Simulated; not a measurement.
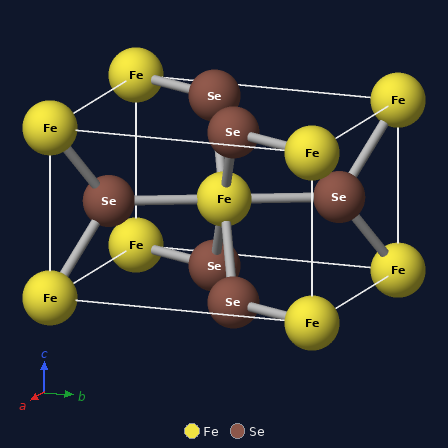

System: FeSe₂, space group Pnnm (No. 58). The picture shows the cell.

Input of the run:
```
crystal:
  lattice:
    - [4.7825602287, 0.0, 0.0]
    - [0.0, 5.7593477563, 0.0]
    - [0.0, 0.0, 3.58294126]
  atoms:
    - { symbol: Fe, position: [0.0, 0.0, 0.0] }
    - { symbol: Fe, position: [0.5, 0.5, 0.5] }
    - { symbol: Se, position: [0.2133997656, 0.3697349521, 0.0] }
    - { symbol: Se, position: [0.7866002344, 0.6302650479, 0.0] }
    - { symbol: Se, position: [0.7133997656, 0.1302650479, 0.5] }
    - { symbol: Se, position: [0.2866002344, 0.8697349521, 0.5] }
kpoints:
  mp_grid: { grid: [4, 4, 6] }
hamiltonian:
  xc: r2scan
scf:
  occupations: { method: fixed }
dielectric: {}
```

Run as:
```bash
dft run input.yaml --threads 4 --pin off --max-ram 5529MiB --backend cpu --events-out ev --progress --plain --runs-dir out
```

Calculation: Born effective charges by linear response at the zone centre, in units of the proton charge, Cartesian axes of the given cell; DFT, r2SCAN, plane waves, PAW. Level: r2SCAN, no spin polarisation.

periodic directions 3; potentials PAW; wave cutoff 500 eV; k mesh 4×4×6.

What does the calculation give for the mean Born effective charge of each atom? The cases: Fe 1; Fe 2; Se 1; Se 2; Se 3; Se 4.

Fe 1 and Fe 2 share the largest size, 4.05 e, and the charges add up to 0.00 e. Fe 1 and Fe 2 are equally anisotropic; for Fe 1: its diagonal components run from −4.60 to −3.09 e.

```
atom  mean Born effective charge (e)  Born charge xx (e)  Born charge zz (e)
Fe 1                           -4.05              -4.476              -3.090
Fe 2                           -4.05              -4.476              -3.090
Se 1                            2.03               2.238               1.545
Se 2                            2.03               2.238               1.545
Se 3                            2.03               2.238               1.545
Se 4                            2.03               2.238               1.545
```

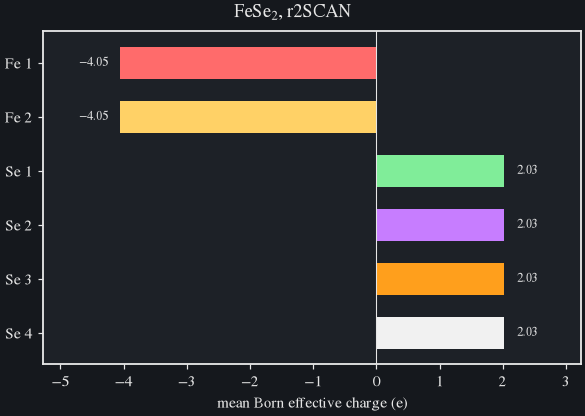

Caveats: run without spin, though Fe often carries a moment.

The run behind this (6 atoms in its input) needed 3.6 min of wall time on 4 threads of Arm Neoverse V1, with a peak memory of 2.3 GiB. The host was shared with other jobs. The program was a development build.
